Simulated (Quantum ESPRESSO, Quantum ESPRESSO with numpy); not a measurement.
# ZnO (zincite): gap against imposed strain, fitted and tested on a withheld row

System: ZnO (zincite), 2 Zn and 2 O in the cell. From the study “ZnO (zincite) under biaxial strain, [001] free”.

Method: DFT PBE, scalar-relativistic, plane waves, PseudoDojo norm-conserving pseudopotentials, table sr-pbe-0.4.1-standard (Quantum ESPRESSO 7.5). Settings shared by all rows: cutoff 84 Ry, 9×9×4 k-mesh. Under compression the gap changes by -14 meV for each per cent of compression (line through 5 points, worst residual 1 meV). Under tension the gap changes by +4 meV for each per cent of tension (line through 5 points, worst residual 1 meV). Semilocal functionals usually give gaps that are too small, and light masses that are too light along with them.

In-plane strain imposed, axis [001] free.

Results; the value marked ? is withheld:

| imposed strain | gap (eV) |
| --- | --- |
| -0.02 | ? |
| -0.015 | 0.7923 |
| -0.01 | 0.7998 |
| -0.005 | 0.8061 |
| 0 | 0.8112 |
| 0.005 | 0.8150 |
| 0.01 | 0.8176 |
| 0.015 | 0.8190 |
| 0.02 | 0.8195 |

**Question.** Choose a law, fit it, and give the withheld gap (imposed strain = -0.02).

**Law.** While the same band edges bound the gap, it moves smoothly with the deformation; a parabola in x, the imposed strain holds the slope and its change. In symbols, E_g = c0 + c1 x + c2 x², with gap in eV.

**Fit.** Least squares on 8 rows gives c0 = 0.811127, c1 = 0.892976 and c2 = -23.9762.

| imposed strain | computed | fit | computed − fit |
| --- | --- | --- | --- |
| -0.015 | 0.7923 | 0.79234 | -0.00004 |
| -0.01 | 0.7998 | 0.79980 | 0.00000 |
| -0.005 | 0.8061 | 0.80606 | 0.00004 |
| 0 | 0.8112 | 0.81113 | 0.00007 |
| 0.005 | 0.8150 | 0.81499 | 0.00001 |
| 0.01 | 0.8176 | 0.81766 | -0.00006 |
| 0.015 | 0.8190 | 0.81913 | -0.00013 |
| 0.02 | 0.8195 | 0.81940 | 0.00010 |

The slope at x = 0 is 0.893 eV per unit of imposed strain.

**Prediction.** At imposed strain = -0.02 the law predicts 0.78368 eV. The computed value is 0.7836 eV, 0.00008 below the prediction (under 0.1 % of it). The row lies beyond the fitted rows, so this is an extrapolation. The miss is about equal to the rms residual of the fit, 0.00007.

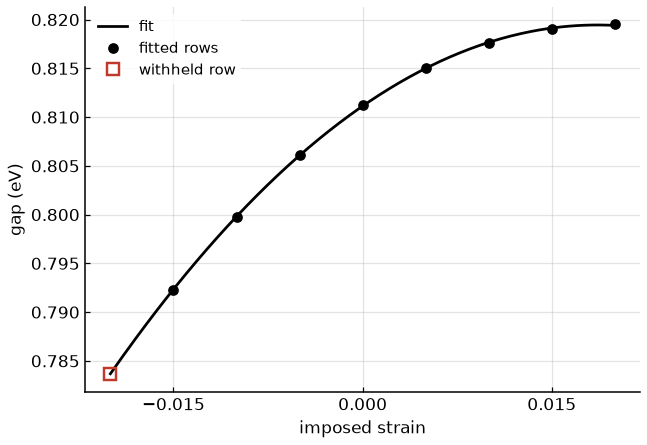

The rows, the fitted law and the withheld row.

Measured cost of this study's runs, whether or not they are used above (Quantum ESPRESSO's pw.x, PBE, ZnO, 4 atoms, cutoff 84 Ry), all on 4 MPI ranks of Arm Neoverse V1, shared host:

| run | k-mesh | dense mesh | runs | wall time |
| --- | --- | --- | --- | --- |
| SCF | 6×6×4 | – | 1 | 12 s |
| cell relaxation | 9×9×4 | – | 1 | 2 min |
| SCF | 9×9×4 | – | 1 | 27 s |
| relaxation of atoms | 9×9×4 | – | 19 | 22 s to 1.7 min each |
| states at fixed density | 18×18×8 | 18×18×8 | 9 | 47 to 54 s each |
| bands at fixed density | – | – | 18 | 20 to 39 s each |

Each time is that of one step. Some steps read the files of earlier runs, which need not all be listed here.

[Hosts, paths, dates, database ids (printed as entryN), source tags and the programs' standing remarks are cut or masked in the printed files.]
